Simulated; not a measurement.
# SiH₅N₂OF: trial inputs and their diagnosis

3 inputs were typed for SiH₅N₂OF. Each is run as it stands; the log then has to tell whether the result can be used.

Computed with an electronic-structure code, Gaussian basis. Level: the settings change from run to run.

## 1. The molecule

An earlier PBE0-D4/def2-TZVP relaxation fixed the geometry.

SMILES `N[Si](N)(O)F`, 10 atoms, charge 0, spin multiplicity 1.

Atoms are counted from 1 here; the program's logs count them from 0.

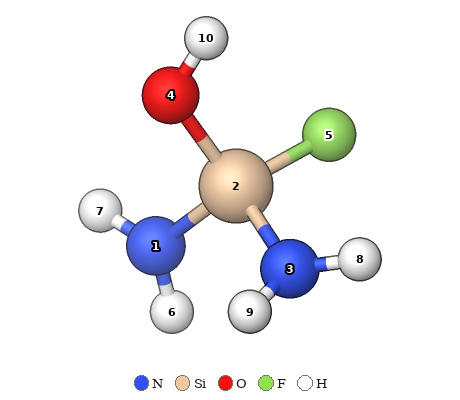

The structure; nitrogen blue, silicon light orange, oxygen red, fluorine green, hydrogen white; atoms are numbered from 1 in the order of the file.

## 2. Try 1

File in.yaml:

```yaml
crystal:
  periodic: [false, false, false]
  atoms:
    - {symbol: N, position_ang: [-0.914656, 3.289921, -0.054623]}
    - {symbol: Si, position_ang: [0.139464, -0.212076, -0.656205]}
    - {symbol: N, position_ang: [-1.075059, -2.343324, 2.151172]}
    - {symbol: O, position_ang: [3.676153, 0.049725, -1.287309]}
    - {symbol: F, position_ang: [-1.218511, -1.819652, -3.490540]}
    - {symbol: H, position_ang: [-2.922316, 3.790876, 0.720052]}
    - {symbol: H, position_ang: [0.102501, 4.998323, -1.020975]}
    - {symbol: H, position_ang: [-1.630595, -4.459575, 1.828319]}
    - {symbol: H, position_ang: [-0.525487, -1.922167, 4.251458]}
    - {symbol: H, position_ang: [4.551328, -1.484690, -2.435188]}
basis:
  gaussian: {orbitals: def2-TZVP}
total_charge: -1
magnetization: {spin_polarized: true, initial_magnetization: 1}
hamiltonian: {xc: {name: revPBE}, dispersion: d3bj}
output: {forces: true}
```

On the command line:

```sh
> dft run in.yaml --threads 4 --pin off --events-out ev --progress --plain --max-ram 10444MiB
```

Standard output:

```text
Functional definition: revPBE
  name "revPBE"
  cite "Zhang & Yang, Phys. Rev. Lett. 80, 890 (1998) doi:10.1103/PhysRevLett.80.890"
  cite "Perdew, Burke & Ernzerhof, Phys. Rev. Lett. 77, 3865 (1996) doi:10.1103/PhysRevLett.77.3865"
  parameter kappa = 1.245
  parameter beta = 0.06672455060314922
  exchange = pbe_x(kappa = kappa, mu = beta*pi^2/3)
  correlation = pbe_c(beta = beta)
1089 factors; their error is unknown
mean field evaluation 1: about -15659.4015 eV, gradient 4.1e1 eV
mean field evaluation 2: about -15067.1058 eV, gradient 1.7e2 eV
mean field evaluation 4: about -15406.6441 eV, gradient 1.5e2 eV
mean field evaluation 8: about -15673.4281 eV, gradient 2.5e0 eV
mean field evaluation 16: about -15676.0397 eV, gradient 1.2e-2 eV
mean field evaluation 32: about -15638.5159 eV, gradient 7.7e1 eV
mean field evaluation 64: about -15429.2021 eV, gradient 1.1e2 eV
mean field evaluation 96: about -15669.9661 eV, gradient 1.1e1 eV
mean field evaluation 128: about -15670.9752 eV, gradient 2.2e1 eV
mean field evaluation 160: about -15674.7467 eV, gradient 7.4e0 eV
mean field evaluation 192: about -15675.5629 eV, gradient 2.7e0 eV
mean field -15676.03972327 eV, -576.0838342289 hartree, gradient 9.5e-6 eV, S^2 5.706793; 12 other end points of the search recorded, 0 dependent functions left out
the calculation of the forces begins
reference -15676.03981533 eV, -576.0838376118 hartree; 26, 25 occupied and 165, 166 virtual orbitals, 1089 factors
Total energy: -15676.27776062 eV, -576.0925819400 hartree
Atom 0 at    -0.914656     3.289921    -0.054623 Å, force    -0.310950     0.587365    -0.117828 eV/Å
Atom 1 at     0.139464    -0.212076    -0.656205 Å, force     0.055596    -0.183445    -0.394728 eV/Å
Atom 2 at    -1.075059    -2.343324     2.151172 Å, force     0.096106    -0.496903     0.494357 eV/Å
Atom 3 at     3.676153     0.049725    -1.287309 Å, force     0.002081    -0.840953    -0.500203 eV/Å
Atom 4 at    -1.218511    -1.819652    -3.490540 Å, force     0.245808     0.328009     0.566500 eV/Å
Atom 5 at    -2.922316     3.790876     0.720052 Å, force     0.852938    -0.205139    -0.339853 eV/Å
Atom 6 at     0.102501     4.998323    -1.020975 Å, force    -0.442528    -0.720121     0.405056 eV/Å
Atom 7 at    -1.630595    -4.459575     1.828319 Å, force     0.245604     0.893404     0.145067 eV/Å
Atom 8 at    -0.525487    -1.922167     4.251458 Å, force    -0.227162    -0.191478    -0.890643 eV/Å
Atom 9 at     4.551328    -1.484690    -2.435188 Å, force    -0.517494     0.829262     0.632276 eV/Å
Dipole moment:    -0.041855     0.430505     1.061616 e Å
```

It took 18 s on 4 threads of Arm Neoverse V1, shared host.

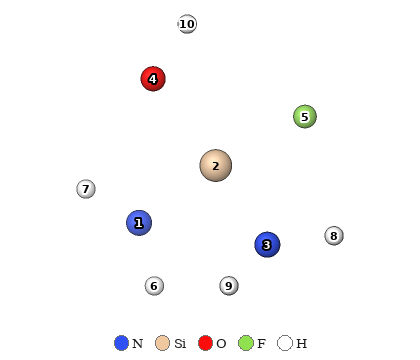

The geometry of this input.

What is wrong: It ended without an error, which proves nothing about the input. The geometry is stretched to more than twice its size. The shortest distance is 2.11 Å (O4–H10), against 0.96 Å in the relaxed molecule. It also asks for charge -1 and multiplicity 2, another species or state than the molecule above. Its energy is no property of the relaxed molecule. Fix: use the relaxed coordinates, and set charge and spin to those of the species named.

## 3. Try 2

File in.yaml:

```yaml
crystal:
  periodic: [false, false, false]
  atoms:
    - {symbol: N, position_ang: [-0.415753, 1.495419, -0.024829]}
    - {symbol: Si, position_ang: [0.063393, -0.096398, -0.298275]}
    - {symbol: N, position_ang: [-0.488663, -1.065147, 0.977805]}
    - {symbol: O, position_ang: [1.670979, 0.022602, -0.585141]}
    - {symbol: F, position_ang: [-0.553869, -0.827115, -1.586609]}
    - {symbol: H, position_ang: [-1.328326, 1.723125, 0.327296]}
    - {symbol: H, position_ang: [0.046591, 2.271965, -0.464079]}
    - {symbol: H, position_ang: [-0.741180, -2.027080, 0.831054]}
    - {symbol: H, position_ang: [-0.238858, -0.873712, 1.932481]}
    - {symbol: H, position_ang: [2.068785, -0.674859, -1.106904]}
basis:
  gaussian: {orbitals: def2-TZVPD}
total_charge: -2
magnetization: {spin_polarized: true, initial_magnetization: 0}
hamiltonian: {xc: {name: B2PLYP}}
```

Same command.

Standard output:

```text
Functional definition: B2PLYP
  name "B2PLYP"
  cite "Grimme, J. Chem. Phys. 124, 034108 (2006) doi:10.1063/1.2148954"
  cite "Becke, Phys. Rev. A 38, 3098 (1988) doi:10.1103/PhysRevA.38.3098"
  cite "Lee, Yang & Parr, Phys. Rev. B 37, 785 (1988) doi:10.1103/PhysRevB.37.785"
  parameter a = 0.53
  parameter c = 0.27
  exchange = (1 - a)*b88_x + a*exact_x
  correlation = (1 - c)*lyp_c + c*(mp2_os + mp2_ss)
1620 factors; integrals over basis functions are off by at most 1.3e-3 eV
mean field evaluation 1: about -15685.7230 eV, gradient 3.1e1 eV
mean field evaluation 2: about -15685.7752 eV, gradient 3.1e1 eV
mean field evaluation 4: about -15689.7597 eV, gradient 3.4e0 eV
mean field evaluation 8: about -15689.8157 eV, gradient 1.1e-1 eV
mean field evaluation 16: about -15689.8157 eV, gradient 8.3e-5 eV
mean field evaluation 32: about -15689.8173 eV, gradient 4.4e-5 eV
mean field evaluation 64: about -15689.8034 eV, gradient 2.0e-1 eV
a density is far from that of the atoms, so the factors are made again for it
1724 factors; integrals over basis functions are off by at most 1.3e-3 eV
mean field evaluation 96: about -15689.8144 eV, gradient 1.1e-1 eV
Error: SIGTERM received: run cancelled behind 113 evaluations of the mean field
```

Wall time 91 s (4 threads of Arm Neoverse V1, shared host).

Diagnosis: The run hit its time limit. The charge is far from anything that the molecule holds. It asks for charge -2; the species has 0. To mend it, type the charge that the molecule really has.

## 4. Try 3

File in.yaml:

```yaml
crystal:
  periodic: [false, false, false]
  atoms:
    - {symbol: N, position_ang: [-0.421389, 1.482209, 0.140900]}
    - {symbol: Si, position_ang: [-0.088924, -0.251009, -0.324973]}
    - {symbol: N, position_ang: [-0.304435, -0.846269, 1.141417]}
    - {symbol: O, position_ang: [1.693319, -0.017440, -0.440663]}
    - {symbol: F, position_ang: [-0.701774, -0.907964, -1.593264]}
    - {symbol: H, position_ang: [-1.223913, 1.674237, 0.457658]}
    - {symbol: H, position_ang: [-0.067188, 1.967209, -0.509282]}
    - {symbol: H, position_ang: [-0.701784, -2.081436, 0.939431]}
    - {symbol: H, position_ang: [-0.343062, -1.027124, 1.970216]}
    - {symbol: H, position_ang: [2.135014, -0.746626, -1.060632]}
basis:
  gaussian: {orbitals: def2-TZVPD}
total_charge: -1
magnetization: {spin_polarized: true, initial_magnetization: 1}
hamiltonian: {xc: {name: HF}}
correlation: {active_space: {window: {electrons: 2, orbitals: 1}}}
```

Same command.

Standard output:

```text
Error: invalid value for `correlation.active_space`: it starts from restricted Hartree–Fock orbitals; set hamiltonian.xc: hf without magnetization.spin_polarized
```

It took 0.05 s on 4 threads of Arm Neoverse V1, shared host.

What is wrong: The run ended at the input check. It says: «invalid value for `correlation.active_space`: it starts from restricted Hartree–Fock orbitals; set hamiltonian.xc: hf without magnetization.spin_polarized» The window of orbitals is impossible for that count of electrons, or the reference is of the wrong kind. The message names the reference: this method wants a restricted one, so the spin-polarised setting has to go as well. Remedy: mend the counts or the reference. The input also asks for charge -1 and multiplicity 2, not those of the species named; set them back first. Its coordinates are also moved off the relaxed structure.

## 5. How the tries ended

| try | level | ended | cause | time |
| --- | --- | --- | --- | --- |
| 1 | revPBE/def2-TZVP | converged | the geometry is stretched to more than twice its size | 18 s |
| 2 | B2PLYP/def2-TZVPD | timeout | the charge is far from anything that the molecule holds | 91 s |
| 3 | HF/def2-TZVPD | refused | the window of orbitals is impossible for that count of electrons, or the reference is of the wrong kind | 0.05 s |

1 converged, 1 timeout, 1 refused. A refusal costs next to no computing time. The dangerous case is the input that converges on a wrong geometry, charge, spin, basis or grid: often only a look at the input shows it.
